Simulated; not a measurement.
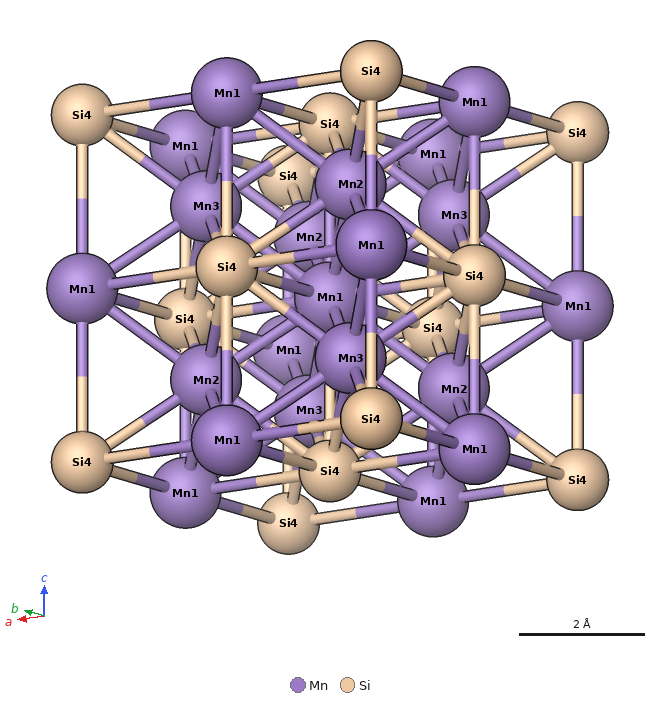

Figure 1. The input geometry (ball-and-stick view of the cell 4 times as large as that of the calculation, set on its symmetry axes, seen at an oblique angle; atoms are numbered from 1 in the order of the input). An atom can appear more than once, as a periodic image. Near neighbours in the periodic cell (some may lie outside the picture): Mn has 8 Mn at 2.48 Å and 6 Si at 2.86 Å; Mn has 4 Mn at 2.48 Å and 4 Si at 2.48 Å; Si has 14 Mn at 2.48 to 2.86 Å.

## Mn3Si: single-point calculation (part 1 of 3)

- system: Mn3Si (Fm-3m, 4 atoms in the cell)
- method: DFT, PBE, PAW with the program's default frozen-core files, scalar-relativistic, spin-polarised

The structure derives from an entry of the Crystallography Open Database. It belongs to a series of runs on one base structure; here: collinear moments, PAW files. Figures and captions count atoms from 1; the log counts them from 0 in places.

Output
```
Engine: dft, aarch64-unknown-linux-gnu
Pseudopotentials: kind: paw
Pseudopotential: Mn, paw, valence charge 15, recommended cutoff 420 eV (normal), Mn.paw
Pseudopotential: Si, paw, valence charge 4, recommended cutoff 420 eV (normal), Si.paw
Functional definition: PBE
  parameter kappa = 0.804
  parameter beta = 0.06672455060314922
  exchange = pbe_x(kappa = kappa, mu = beta*pi^2/3)
  correlation = pbe_c(beta = beta)
Crystal: 4 atoms, lattice volume = 46.836 Å³
Basis set: ecut = 420 eV, 941 PW (Γ), exchange–correlation on 60×60×60 points (8 copies of the dense FFT grid, shifted against one another)
Bands: 37, of which v1, the nominal top of the filled ones, is band 25 counted from 1 (24 counted from 0)
Symmetry: 48 space group operations
Space group: Fm-3m (ITA 225), of the structure as read, at distance tolerance 3.6e-5 Å
Magnetic group: BNS 225.116 (UNI 1618), of the structure as read, at distance tolerance 3.6e-5 Å
k-points: 35 of 729
Non-local potential: Mn, projectors of the file, l = 0: 3, l = 1: 2, l = 2: 3, l = 3: 1
Non-local potential: Si, projectors of the file, l = 0: 2, l = 1: 2, l = 2: 2
PAW form: soft (Blöchl's): semilocal exchange-correlation on the pseudo side does not see the compensation charge
PAW one-centre angular grid: Mn, 590 points (default); XC on 64 Gauss nodes
PAW one-centre angular grid: Si, 110 points (default); XC on 64 Gauss nodes
Initial density: superposition of atomic densities (chi_scale 0.1, normalization cell)
Starting moments: Σ|m| = 12 μB on 3 of 4 sites
Initial wavefunctions: pseudopotential atomic-orbital guess
Functional: x = pbe(κ = 0.804, μ = 0.2195149727645171), c = pbe(β = 0.06672455060314922)
```

A run of the calculation behind this (4 atoms in its input) took 18 s of wall time on 2 threads of Intel Xeon 6975P-C (Granite Rapids), with a peak memory of 0.65 GiB. Launch command: `dft run input.yaml --threads 2 --pin off --max-ram 4096MiB --backend cpu --events-out ev --progress --plain --runs-dir out`. The host was shared with other jobs. The program was a development build.
